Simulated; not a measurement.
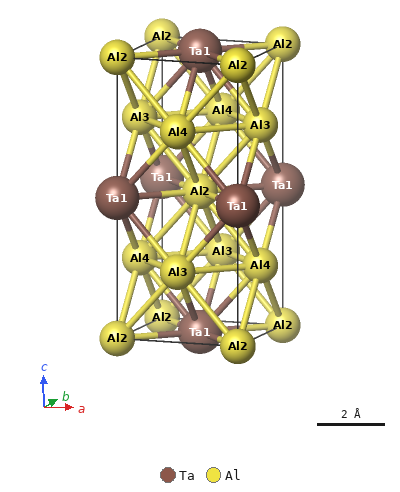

The input geometry (ball-and-stick view of the cell 2 times as large as that of the calculation, set on its symmetry axes, seen slightly off an axis; atoms are numbered from 1 in the order of the input).

**Single-point calculation, with input and output: TaAl3**

The run: single-point calculation of TaAl3 (I4/mmm, 4 atoms in the cell). Method and program: DFT, PBE, plane waves, PAW, no spin polarisation.

The structure derives from an entry of the Crystallography Open Database. Figures and captions count atoms from 1; the log counts them from 0 in places.

### Input
```yaml
crystal:
  lattice:
    - [3.8591726331, 0.0, 0.0]
    - [0.0, 3.8591726331, 0.0]
    - [1.9295863166, -1.9295863166, 4.2824650256]
  atoms:
    - { symbol: Ta, position: [0.5, 0.5, 0.0] }
    - { symbol: Al, position: [0.0, 0.0, 0.0] }
    - { symbol: Al, position: [0.25, 0.25, 0.5] }
    - { symbol: Al, position: [0.75, 0.75, 0.5] }
basis:
  ecutwfc: 420
kpoints:
  mp_grid: { grid: [9, 9, 8] }
hamiltonian:
  xc: pbe
scf:
  occupations: { method: gaussian, width: 0.1 }
  initial_density: { chi_scale: 0.3 }
  mixing: { preconditioner: kerker }
output:
  forces: true
  eigenvalues: true
  stress: true
```

Command:
```bash
dft run input.yaml --threads 2 --pin off --max-ram 5632MiB --backend cpu --events-out ev --progress --plain --runs-dir out
```

### The program's output
```
Warning: crystal.symmetry: narrowed to the stabiliser of the k-point mesh — unitary ops 16 → 4; excluded 12 operations that carry a point of the 9×9×8 mesh (shift [0, 0, 0]) off the mesh (the run samples exactly the mesh kpoints.mp_grid names, as under crystal.symmetry.detect: false, and its converged state has the mesh's symmetry, not the crystal's; ε∞, the Born charges and the force constants of a linear response (`dielectric:` by the response, `phonons.method: dfpt`) are averaged over those of the crystal's operations that the state keeps within a tolerance, where `mesh_tensors`, `unaveraged_element` or `gamma_mean_max_change_ev_ang2` stands beside them; a row that `dielectric.field_direction` solves alone is averaged likewise, with nothing beside; a Γ-centred mesh of equal divisions is mapped onto itself by every operation and keeps the whole group, as does a half-shifted one under kpoints.further_shifts: images)
Engine: dft, aarch64-unknown-linux-gnu
Pseudopotentials: kind: paw
Pseudopotential: Ta, paw, valence charge 13, recommended cutoff 420 eV (normal), Ta.paw
Pseudopotential: Al, paw, valence charge 3, recommended cutoff 420 eV (normal), Al.paw
Functional definition: PBE
  parameter kappa = 0.804
  parameter beta = 0.06672455060314922
  exchange = pbe_x(kappa = kappa, mu = beta*pi^2/3)
  correlation = pbe_c(beta = beta)
Crystal: 4 atoms, lattice volume = 63.780 Å³
Basis set: ecut = 420 eV, 1291 PW (Γ), exchange–correlation on 54×54×72 points (8 copies of the dense FFT grid, shifted against one another)
Bands: 15, of which v1, the nominal top of the filled ones, is band 11 counted from 1 (10 counted from 0)
Symmetry: 4 space group operations
k-points: 185 of 648
Non-local potential: Ta, projectors of the file, l = 0: 3, l = 1: 2, l = 2: 2, l = 3: 1
Non-local potential: Al, projectors of the file, l = 0: 2, l = 1: 2, l = 2: 1
PAW form: soft (Blöchl's): semilocal exchange-correlation on the pseudo side does not see the compensation charge
PAW one-centre angular grid: Ta, 590 points (default); XC on 64 Gauss nodes
PAW one-centre angular grid: Al, 110 points (default); XC on 64 Gauss nodes
Initial density: superposition of atomic densities (chi_scale 0.3, normalization cell, long waves kept (reshape's long-wave potential 0.00 eV rms))
Initial wavefunctions: pseudopotential atomic-orbital guess
Functional: x = pbe(κ = 0.804, μ = 0.2195149727645171), c = pbe(β = 0.06672455060314922)
SCF iter   1: F=—  HF=-11546.274435 eV  |F-HF|=—  |Δ(HF+E_count)|=         —  Δρ=3.29e-2  dr2=8.14e-1  ethr=3.10e-3  ⟨swp⟩=5.7  Hψ=16275  notcnv=0
SCF iter   2: F=—  HF=-11546.149889 eV  |F-HF|=—  |Δ(HF+E_count)|=   1.25e-1  Δρ=2.13e-2  dr2=3.40e-1  ethr=3.10e-3  ⟨swp⟩=1.0  Hψ=4257  notcnv=0
SCF iter   3: F=—  HF=-11546.022779 eV  |F-HF|=—  |Δ(HF+E_count)|=   1.27e-1  Δρ=2.46e-3  dr2=3.56e-3  ethr=1.55e-3  ⟨swp⟩=2.9  Hψ=4764  notcnv=0
SCF iter   4: F=—  HF=-11546.021380 eV  |F-HF|=—  |Δ(HF+E_count)|=   1.40e-3  Δρ=3.11e-4  dr2=1.15e-4  ethr=1.62e-5  ⟨swp⟩=2.2  Hψ=3606  notcnv=0
SCF iter   5: F=—  HF=-11546.021347 eV  |F-HF|=—  |Δ(HF+E_count)|=   3.32e-5  Δρ=1.15e-4  dr2=8.01e-6  ethr=5.22e-7  ⟨swp⟩=2.0  Hψ=3933  notcnv=0
SCF iter   6: F=—  HF=-11546.021323 eV  |F-HF|=—  |Δ(HF+E_count)|=   2.37e-5  Δρ=2.65e-5  dr2=3.72e-7  ethr=3.64e-8  ⟨swp⟩=2.6  Hψ=4229  notcnv=0
SCF iter   7: F=-11546.021323 eV  HF=-11546.021323 eV  |F-HF|=3.68e-9  |Δ(HF+E_count)|=   6.82e-8  Δρ=4.22e-6  dr2=1.06e-8  ethr=4.55e-10  ⟨swp⟩=5.0  Hψ=12490  notcnv=0
SCF 1 converged in 7 iterations: F = -11546.021323 eV  dr2 = 1.06e-8
  greatest PAW one-centre occupation: 0.999 electrons in one spin orbital (limit 2), on the Ta atom at site 0 (counted from 0), in its partial waves of l = 0
SCF converged after 7 iterations
Free energy (F): -11546.021323 eV
Harris-Foulkes:  -11546.021323 eV  (|F-HF|=3.68e-9)
Internal energy: -11546.018565 eV  (E = F + TS)
E sigma→0 (E₀):  -11546.019944 eV
Entropy (-TS):   -0.002758 eV (-0.689 meV/atom)
Fermi energy:    11.678455 eV
--- Per-component energies (eV) ---
  E_band       = -140.242141
  E_kinetic    = 438.166982
  E_local      = -966.341394  (includes V_loc(G=0)·N_el)
  E_nonlocal   = 46.200513
  E_hartree    = 379.953382
  E_xc         = -339.257889
  E_vxc        = -293.033686  (∫ρ·V_xc dr)
  E_paw        = -9799.618736  (= ΣΔE_a)
  E_vpaw       = -125.142413  (= ΣTr[D̂ρ^β])
  E_aug_tail   = 0.000149  (compensation charges beyond the density's cutoff)
  E_ewald      = -1305.121573
  E_smearing   = -0.002758  (= −TS)
  E_closure    = -0.000000  (closes the sum)
  Σ components = -11546.021323   (vs F -11546.021323, Δ=0.00e0)
--- Forces (eV/Å), atoms counted from 1 ---
  atom   1  Ta     0.00000000    -0.00000000     0.00000000
  atom   2  Al     0.00000000     0.00000000     0.00000000
  atom   3  Al    -0.00104269    -0.00104269     0.00000000
  atom   4  Al     0.00104269     0.00104269    -0.00000000
  max |Σ_I F_I| component: 0.00e0 eV/Å
--- Stress (GPa, compression-positive) ---
       -0.070570       0.003470      -0.000128
        0.003470      -0.070570       0.000128
       -0.000128       0.000128       0.070125
  P = ⅓ Tr σ = -0.0237 GPa (-0.237 kbar)
--- Band table (eV; the first three rows and the last of 185) ---
  k-point 0: bands = ["-56.0254", "-22.6441", "-22.6437", "-22.4565", "0.7868", "7.6602", "8.6680", "8.8287", "9.4247", "9.4251", "11.7963", "12.8922", "12.8925", "13.2851", "13.5979"]
  k-point 1: bands = ["-56.0253", "-22.6441", "-22.6438", "-22.4572", "0.9290", "6.6287", "8.7260", "9.5067", "9.5070", "9.6928", "11.8238", "12.7572", "12.7576", "12.9840", "13.5963"]
  k-point 2: bands = ["-56.0253", "-22.6443", "-22.6439", "-22.4589", "1.3496", "5.2967", "8.5087", "9.7390", "9.7394", "10.6022", "11.8922", "12.3739", "12.3743", "12.7116", "14.4298"]
  k-point 184: bands = ["-56.0239", "-22.6826", "-22.6820", "-22.4505", "4.9339", "5.8471", "6.1993", "7.6146", "8.1023", "9.1568", "9.5134", "12.8762", "13.4621", "13.4707", "14.7195"]
```

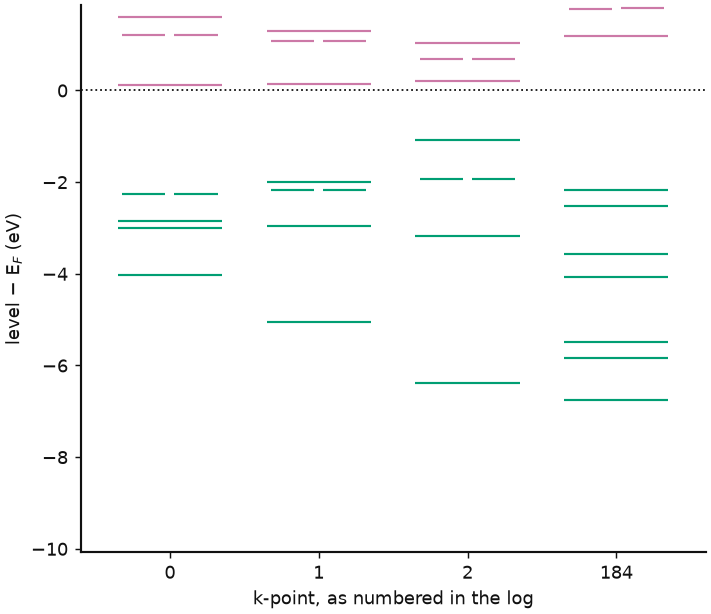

Kohn–Sham levels near the Fermi level (dotted) at the few k-points that the log prints; levels within 0.02 eV of each other stand side by side. The system is metallic on the full mesh.

### Results in brief

```tsv
quantity	value
outcome	converged
space group (tolerance 0.01 Å)	I4/mmm (139)
electrons treated	22
free energy	−11546.0213 eV
Fermi energy	11.678 eV
gap on the k-point mesh	none (metallic)
pressure	−0.02 GPa
largest force (length of the vector)	0.001 eV/Å
hardware	2 threads of Arm Neoverse V2, 24 GiB of memory available, shared host
wall time	4.4 s (CPU time 8.6 s)
peak memory	0.4 GiB
```

### Notes

Settings chosen away from the usual ones: scf.initial_density.chi_scale set to 0.3; scf.mixing.preconditioner set to kerker. Warnings of the run: the k-point mesh lowers the symmetry that the run can use. Spin–orbit coupling is left out, which matters for Ta.
